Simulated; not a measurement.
**BH3 (singlet): one geometry, many settings**

Aim: run BH3 (singlet) at one geometry under a spread of methods and options, and see what each costs and gives.

Method: the settings change from run to run; program: unnamed code, Gaussian basis.

16 further runs of the same task are left out: 2 for a known fault of the program, 4 that didn't finish, 10 set aside as unsound or not needed.

### 1 The system

The geometry is a PBE0/def2-TZVP stationary point (not a proven minimum) of the parent state, kept for this charge and spin.

4 atoms, charge 0, spin multiplicity 1.

Atoms are counted from 1 here; the program's logs count them from 0.

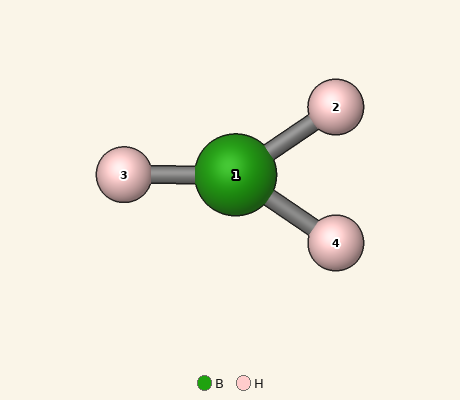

The structure; boron green, hydrogen pink; atoms are numbered from 1 in the order of the file.

### 2 HF/def2-SVPD

File in.yaml:

```yaml
crystal:
  periodic: [false, false, false]
  atoms:
    - {symbol: B, position_ang: [0.000000, 0.000000, 0.068140]}
    - {symbol: H, position_ang: [0.000000, 0.717784, -0.986606]}
    - {symbol: H, position_ang: [0.000000, 0.000000, 1.242354]}
    - {symbol: H, position_ang: [0.000000, -0.717784, -0.986606]}
basis:
  gaussian: {orbitals: def2-SVPD}
magnetization: {spin_polarized: false}
hamiltonian: {xc: hf}
output: {orbitals: {seedname: orbitals}}
```

Run with:

```console
$ dft run in.yaml --threads 1 --pin off --events-out ev --progress --plain --max-ram 2393MiB
```

Output:

```text
Functional definition: HF
  name "HF"
  cite "Fock, Z. Phys. 61, 126 (1930) doi:10.1007/BF01340294"
  parent pbe
  exchange = exact_x
  correlation = 0
402 factors; their error is unknown
mean field evaluation 1: about -715.2511 eV, gradient 9.8e0 eV
mean field evaluation 2: about -715.6954 eV, gradient 2.5e0 eV
mean field evaluation 4: about -715.7288 eV, gradient 4.8e-2 eV
mean field evaluation 8: about -715.2576 eV, gradient 9.8e0 eV
mean field -715.73541988 eV, -26.3027915377 hartree, gradient 2.8e-5 eV, S^2 0.000000; 0 other end points of the search recorded, 0 dependent functions left out
reference -715.73541988 eV, -26.3027915377 hartree; 4, 4 occupied and 40, 40 virtual orbitals, 402 factors
Total energy: -715.73541988 eV, -26.3027915377 hartree
```

Run time: 0.09 s. Hardware: 1 thread of Intel Xeon Platinum 8488C, shared host.

### 3 CCSDT on RHF/def2-SVP

Edit in.yaml of step 2 so:

```diff
@@ -8,5 +8,4 @@
 basis:
-  gaussian: {orbitals: def2-SVPD}
+  gaussian: {orbitals: def2-SVP}
 magnetization: {spin_polarized: false}
-hamiltonian: {xc: hf}
-output: {orbitals: {seedname: orbitals}}
+correlation: {method: ccsdt, electrons: all}
```

The command is unchanged.

Output, cut to the lines that bear on the results:

```text
Functional definition: HF
  name "HF"
  cite "Fock, Z. Phys. 61, 126 (1930) doi:10.1007/BF01340294"
  parent pbe
[...]
511 factors; integrals over basis functions are off by at most 2.4e-7 eV
[...]
mean field -715.72131068 eV, -26.3022730341 hartree, gradient 4.6e-7 eV, S^2 0.000000; 0 other end points of the search recorded, 0 dependent functions left out
reference -715.72131068 eV, -26.3022730341 hartree; 4, 4 occupied and 25, 25 virtual orbitals, 511 factors
second order -2.70039554 eV of doubles, -0.00000000 eV of singles
cycle   1  -3.18193107 eV  change   -4.8e-1 eV  update   5.0e-2
[...]
cycle  11  -3.42150169 eV  change   -5.9e-7 eV  update   9.4e-7
Total energy: -719.14281236 eV, -26.4280109019 hartree
```

Wall time 0.54 s (1 thread of Intel Xeon Platinum 8488C, shared host).

From the report: correlation -3.4215 eV; T1 0.006; largest double amplitude 0.06.

### 4 MRCISD+Q(relaxed)(2,2)/def2-mTZVP

Edit in.yaml of step 3 so:

```diff
@@ -8,4 +8,4 @@
 basis:
-  gaussian: {orbitals: def2-SVP}
-magnetization: {spin_polarized: false}
-correlation: {method: ccsdt, electrons: all}
+  gaussian: {orbitals: def2-mTZVP}
+correlation: {method: fic_mrcisd_q_relaxed, electrons: outside_noble_gas, active_space: {window: {electrons: 2, orbitals: 2}}}
+accuracy: high
```

The command is unchanged.

Output, cut to the lines that bear on the results:

```text
Functional definition: HF
  name "HF"
  cite "Fock, Z. Phys. 61, 126 (1930) doi:10.1007/BF01340294"
  parent pbe
[...]
541 factors; integrals over basis functions are off by at most 3.5e-9 eV
[...]
mean field -716.30964982 eV, -26.3238940988 hartree, gradient 5.1e-9 eV, S^2 0.000000; 0 other end points of the search recorded, 0 dependent functions left out
reference -716.30964982 eV, -26.3238940988 hartree; 4, 4 occupied and 24, 24 virtual orbitals, 541 factors
state -716.79969518 eV, -26.3419029335 hartree
contracted CI cycle   1: correlation 0.00000000 eV, 0.0000000000 hartree, residual 1.21e1 eV
contracted CI cycle   2: correlation -2.08329112 eV, -0.0765595366 hartree, residual 2.50e0 eV
contracted CI cycle   3: correlation -2.18415101 eV, -0.0802660690 hartree, residual 8.64e-1 eV
contracted CI cycle   4: correlation -2.19731493 eV, -0.0807498344 hartree, residual 3.32e-1 eV
[...]
contracted CI cycle   8: correlation -2.19979810 eV, -0.0808410892 hartree, residual 1.02e-2 eV
contracted CI cycle   9: correlation -2.19980047 eV, -0.0808411761 hartree, residual 4.42e-3 eV
contracted CI cycle  10: correlation -2.19980084 eV, -0.0808411897 hartree, residual 1.75e-3 eV
contracted CI cycle  11: correlation -2.19980089 eV, -0.0808411915 hartree, residual 5.73e-4 eV
contracted CI cycle  12: correlation -2.19980089 eV, -0.0808411917 hartree, residual 1.94e-4 eV
contracted CI cycle  13: correlation -2.19980089 eV, -0.0808411917 hartree, residual 7.49e-5 eV
contracted CI cycle  14: correlation -2.19980089 eV, -0.0808411917 hartree, residual 3.03e-5 eV
contracted CI cycle  15: correlation -2.19980089 eV, -0.0808411917 hartree, residual 1.23e-5 eV
contracted CI cycle  16: correlation -2.19980089 eV, -0.0808411917 hartree, residual 4.85e-6 eV
state -716.79969518 eV, -26.3419029335 hartree; corrected -719.09725182 eV, -26.4263365828 hartree
Total energy: -719.09725182 eV, -26.4263365828 hartree
```

It took 0.48 s on 1 thread of Intel Xeon Platinum 8488C, shared host.

From the report: 4 determinants; active occupations 1.97, 0.03.

### 5 CASCI(2,6)/6-31G*

Edit in.yaml of step 4 so:

```diff
@@ -8,4 +8,4 @@
 basis:
-  gaussian: {orbitals: def2-mTZVP}
-correlation: {method: fic_mrcisd_q_relaxed, electrons: outside_noble_gas, active_space: {window: {electrons: 2, orbitals: 2}}}
+  gaussian: {orbitals: "6-31G*"}
+correlation: {active_space: {window: {electrons: 2, orbitals: 6}, fixed_orbitals: true}}
 accuracy: high
```

Same command.

Output:

```text
Functional definition: HF
  name "HF"
  cite "Fock, Z. Phys. 61, 126 (1930) doi:10.1007/BF01340294"
  parent pbe
  exchange = exact_x
  correlation = 0
415 factors; integrals over basis functions are off by at most 2.5e-9 eV
mean field evaluation 1: about -715.6638 eV, gradient 9.9e0 eV
mean field evaluation 2: about -715.6648 eV, gradient 9.9e0 eV
mean field evaluation 4: about -716.1370 eV, gradient 4.0e-1 eV
mean field evaluation 8: about -716.1378 eV, gradient 2.7e-5 eV
mean field -716.13783399 eV, -26.3175799835 hartree, gradient 2.6e-8 eV, S^2 0.000000; 0 other end points of the search recorded, 0 dependent functions left out
reference -716.13783399 eV, -26.3175799835 hartree; 4, 4 occupied and 17, 17 virtual orbitals, 415 factors
state -716.31075197 eV, -26.3239346022 hartree
Total energy: -716.31075197 eV, -26.3239346022 hartree
```

Run time: 0.12 s. Hardware: 1 thread of Intel Xeon Platinum 8488C, shared host.

From the report: 14 determinants; active occupations 1.98, 0.01, 0.00, 0.00, 0.00, 0.00.

### 6 CISD/aug-cc-pVDZ

Edit in.yaml of step 5 so:

```diff
@@ -8,4 +8,4 @@
 basis:
-  gaussian: {orbitals: "6-31G*"}
-correlation: {active_space: {window: {electrons: 2, orbitals: 6}, fixed_orbitals: true}}
-accuracy: high
+  gaussian: {orbitals: aug-cc-pVDZ, point_charges: [{charge: 1.00, position_ang: [4.139, 0.899, 0.485]}]}
+correlation: {active_space: {ras: {orbitals: [3, 0, 46], electrons: 6, max_holes: 2, max_particles: 2}, fixed_orbitals: true}}
+output: {forces: true}
```

Same command.

Output, cut to the lines that bear on the results:

```text
Functional definition: HF
  name "HF"
  cite "Fock, Z. Phys. 61, 126 (1930) doi:10.1007/BF01340294"
  parent pbe
[...]
480 factors; integrals over basis functions are off by at most 1.4e-3 eV
[...]
mean field -716.24986191 eV, -26.3216969337 hartree, gradient 7.8e-7 eV, S^2 0.000000; 0 other end points of the search recorded, 0 dependent functions left out
reference -716.24986191 eV, -26.3216969337 hartree; 4, 4 occupied and 46, 46 virtual orbitals, 480 factors
state -719.56913471 eV, -26.4436779591 hartree
[...]
Total energy: -719.56913471 eV, -26.4436779591 hartree
Atom 0 at     0.000000     0.000000     0.068140 Å, force    -0.349503    -0.068983    -5.002665 eV/Å
Atom 1 at     0.000000     0.717784    -0.986606 Å, force     0.172948     2.080491     2.294050 eV/Å
Atom 2 at     0.000000     0.000000     1.242354 Å, force     0.146613    -0.011056     0.352482 eV/Å
Atom 3 at     0.000000    -0.717784    -0.986606 Å, force     0.018024    -2.029908     2.362004 eV/Å
Dipole moment:    -0.116112    -0.034429     0.046819 e Å
```

Wall time 2.2 s (1 thread of Intel Xeon Platinum 8488C, shared host); peak memory 0.32 GiB.

From the report: 25,531 determinants.

### 7 NEVPT4(SD)(6,7)/def2-mTZVP

File in.yaml:

```yaml
crystal:
  periodic: [false, false, false]
  atoms:
    - {symbol: B, position_ang: [0.000000, 0.000000, 0.068140]}
    - {symbol: H, position_ang: [0.000000, 0.717784, -0.986606]}
    - {symbol: H, position_ang: [0.000000, 0.000000, 1.242354]}
    - {symbol: H, position_ang: [0.000000, -0.717784, -0.986606]}
basis:
  gaussian: {orbitals: def2-mTZVP}
hamiltonian: {pseudopotentials: {relativity: none}}
correlation: {method: fic_nevpt4_sd, electrons: all, active_space: {window: {electrons: 6, orbitals: 7}}}
```

Same command.

Output:

```text
Functional definition: HF
  name "HF"
  cite "Fock, Z. Phys. 61, 126 (1930) doi:10.1007/BF01340294"
  parent pbe
  exchange = exact_x
  correlation = 0
284 factors; integrals over basis functions are off by at most 1.1e-3 eV
mean field evaluation 1: about -715.8200 eV, gradient 9.8e0 eV
mean field evaluation 2: about -715.8176 eV, gradient 9.8e0 eV
mean field evaluation 4: about -716.3095 eV, gradient 2.6e-1 eV
mean field evaluation 8: about -716.3096 eV, gradient 3.8e-4 eV
mean field -716.30964329 eV, -26.3238938587 hartree, gradient 1.2e-6 eV, S^2 0.000000; 0 other end points of the search recorded, 0 dependent functions left out
reference -716.30964329 eV, -26.3238938587 hartree; 4, 4 occupied and 24, 24 virtual orbitals, 284 factors
state -717.99468621 eV, -26.3858180438 hartree
state -717.99468621 eV, -26.3858180438 hartree; corrected -719.48336451 eV, -26.4405259622 hartree
Total energy: -719.48336451 eV, -26.4405259622 hartree
```

Wall time 2.5 s (1 thread of Intel Xeon Platinum 8488C, shared host).

From the report: 625 determinants; active occupations 1.98, 1.97, 1.96, 0.04, 0.03, 0.01, 0.01.

### 8 MP2 on RHF/cc-pVDZ

File in.yaml:

```yaml
crystal:
  periodic: [false, false, false]
  atoms:
    - {symbol: B, position_ang: [0.000000, 0.000000, 0.068140]}
    - {symbol: H, position_ang: [0.000000, 0.717784, -0.986606]}
    - {symbol: H, position_ang: [0.000000, 0.000000, 1.242354]}
    - {symbol: H, position_ang: [0.000000, -0.717784, -0.986606]}
basis:
  gaussian: {orbitals: cc-pVDZ}
magnetization: {spin_polarized: false}
correlation: {method: mp2, electrons: all}
scf: {lower_state_search: off}
output: {forces: true}
```

The command is unchanged.

Output, cut to the lines that bear on the results:

```text
Functional definition: HF
  name "HF"
  cite "Fock, Z. Phys. 61, 126 (1930) doi:10.1007/BF01340294"
  parent pbe
[...]
262 factors; integrals over basis functions are off by at most 1.1e-3 eV
[...]
mean field -716.27824530 eV, -26.3227400041 hartree, gradient 2.2e-6 eV, S^2 0.000000; 0 other end points of the search recorded, 0 dependent functions left out
reference -716.27824530 eV, -26.3227400041 hartree; 4, 4 occupied and 25, 25 virtual orbitals, 262 factors
second order -2.69248732 eV of doubles, -0.00000000 eV of singles
[...]
Total energy: -718.97073263 eV, -26.4216870881 hartree
Atom 0 at     0.000000     0.000000     0.068140 Å, force     0.000000    -0.000000    -5.153599 eV/Å
Atom 1 at     0.000000     0.717784    -0.986606 Å, force     0.000000     2.037277     2.416902 eV/Å
Atom 2 at     0.000000     0.000000     1.242354 Å, force    -0.000000    -0.000000     0.319795 eV/Å
Atom 3 at     0.000000    -0.717784    -0.986606 Å, force     0.000000    -2.037277     2.416902 eV/Å
Dipole moment:    -0.000000     0.000000     0.064087 e Å
Checks for a lower state left out: starts, cluster_reference, orbital_swaps, neighbouring_geometries, increment
```

Wall time 0.12 s (1 thread of Intel Xeon Platinum 8488C, shared host).

### 9 BCCD(T) on UHF/aug-cc-pVDZ

Edit in.yaml of step 8 so:

```diff
@@ -8,6 +8,6 @@
 basis:
-  gaussian: {orbitals: cc-pVDZ}
-magnetization: {spin_polarized: false}
-correlation: {method: mp2, electrons: all}
-scf: {lower_state_search: off}
+  gaussian: {orbitals: aug-cc-pVDZ}
+magnetization: {spin_polarized: true, initial_magnetization: 0}
+hamiltonian: {pseudopotentials: {relativity: none}}
+correlation: {method: bccd_t, electrons: all, diis_vectors: 2}
 output: {forces: true}
```

The command is unchanged.

Output, cut to the lines that bear on the results:

```text
Functional definition: HF
  name "HF"
  cite "Fock, Z. Phys. 61, 126 (1930) doi:10.1007/BF01340294"
  parent pbe
[...]
480 factors; integrals over basis functions are off by at most 1.4e-3 eV
[...]
mean field -716.29543245 eV, -26.3233716200 hartree, gradient 2.6e-6 eV, S^2 0.000000; 1 other end points of the search recorded, 0 dependent functions left out
determinant -716.29543245 eV, -26.3233716200 hartree, with singles and doubles -719.81375134 eV, -26.4526674543 hartree
determinant -713.80464881 eV, -26.2318370096 hartree, with singles and doubles -716.92622898 eV, -26.3465529651 hartree
reference -716.29543245 eV, -26.3233716200 hartree; 4, 4 occupied and 46, 46 virtual orbitals, 480 factors
second order -2.80450089 eV of doubles, -0.00000000 eV of singles
cycle   1  -3.48484720 eV  change   -1.4e-1 eV  update   1.3e-2
[...]
cycle  11  -3.48784883 eV  change    1.5e-7 eV  update   7.2e-7
perturbative correction -0.06624201 eV, -0.0024343489 hartree
[...]
Total energy: -719.84952328 eV, -26.4539820492 hartree
Atom 0 at     0.000000     0.000000     0.068140 Å, force     0.000000     0.000000    -4.857343 eV/Å
Atom 1 at     0.000000     0.717784    -0.986606 Å, force    -0.000000     2.057368     2.248718 eV/Å
Atom 2 at     0.000000     0.000000     1.242354 Å, force    -0.000000    -0.000000     0.359907 eV/Å
Atom 3 at     0.000000    -0.717784    -0.986606 Å, force    -0.000000    -2.057368     2.248718 eV/Å
Dipole moment:    -0.000000     0.000000     0.071156 e Å
```

Wall time 4 s (1 thread of Intel Xeon Platinum 8488C, shared host); peak memory 0.29 GiB.

From the report: ⟨S²⟩ of the determinant 0.000 (pure singlet: 0.00); correlation -3.5541 eV; largest double amplitude 0.04.

### 10 CCSD on RHF/6-31G*

File in.yaml:

```yaml
crystal:
  periodic: [false, false, false]
  atoms:
    - {symbol: B, position_ang: [0.000000, 0.000000, 0.068140]}
    - {symbol: H, position_ang: [0.000000, 0.717784, -0.986606]}
    - {symbol: H, position_ang: [0.000000, 0.000000, 1.242354]}
    - {symbol: H, position_ang: [0.000000, -0.717784, -0.986606]}
basis:
  gaussian: {orbitals: "6-31G*", fitting: {mean_field: def2-universal-jkfit}}
magnetization: {spin_polarized: false}
correlation: {method: ccsd, electrons: all}
```

The command is unchanged.

Output, cut to the lines that bear on the results:

```text
Functional definition: HF
  name "HF"
  cite "Fock, Z. Phys. 61, 126 (1930) doi:10.1007/BF01340294"
  parent pbe
[...]
129 factors; integrals over basis functions are off by at most 6.7e-2 eV
[...]
mean field -716.13772253 eV, -26.3175758875 hartree, gradient 2.4e-6 eV, S^2 0.000000; 0 other end points of the search recorded, 0 dependent functions left out
reference -716.13772253 eV, -26.3175758875 hartree; 4, 4 occupied and 17, 17 virtual orbitals, 129 factors
second order -2.25532352 eV of doubles, -0.00000000 eV of singles
cycle   1  -2.66783707 eV  change   -4.1e-1 eV  update   4.9e-2
[...]
cycle   8  -2.84356961 eV  change    1.4e-6 eV  update   2.8e-6
Total energy: -718.98129214 eV, -26.4220751431 hartree
```

Wall time 0.12 s (1 thread of Intel Xeon Platinum 8488C, shared host).

From the report: correlation -2.8436 eV; T1 0.009; largest double amplitude 0.08.

### 11 All runs side by side

```
                                   level         correlated  functions  energy (eV)    time
                            HF/def2-SVPD                            44    -715.7354  0.09 s
                   CCSDT on RHF/def2-SVP                all         29    -719.1428  0.54 s
       MRCISD+Q(relaxed)(2,2)/def2-mTZVP  outside noble gas         28    -719.0973  0.48 s
                       CASCI(2,6)/6-31G*                            21    -716.3108  0.12 s
CISD/aug-cc-pVDZ (beside a point charge)            valence         50    -719.5691   2.2 s
              NEVPT4(SD)(6,7)/def2-mTZVP                all         28    -719.4834   2.5 s
                      MP2 on RHF/cc-pVDZ                all         29    -718.9707  0.12 s
              BCCD(T) on UHF/aug-cc-pVDZ                all         50    -719.8495     4 s
                      CCSD on RHF/6-31G*                all         21    -718.9813  0.12 s
```

### 12 What came out

| quantity | value |
| --- | --- |
| runs | 9 |
| quickest | HF/def2-SVPD, 0.09 s |
| slowest | BCCD(T) on UHF/aug-cc-pVDZ, 4 s |

**Reading.** Total energies in different bases, with other cores or another treatment of relativity can't be set against each other. BCCD(T) on UHF/aug-cc-pVDZ took 45 times as long as HF/def2-SVPD; the jobs differ in more than the method.
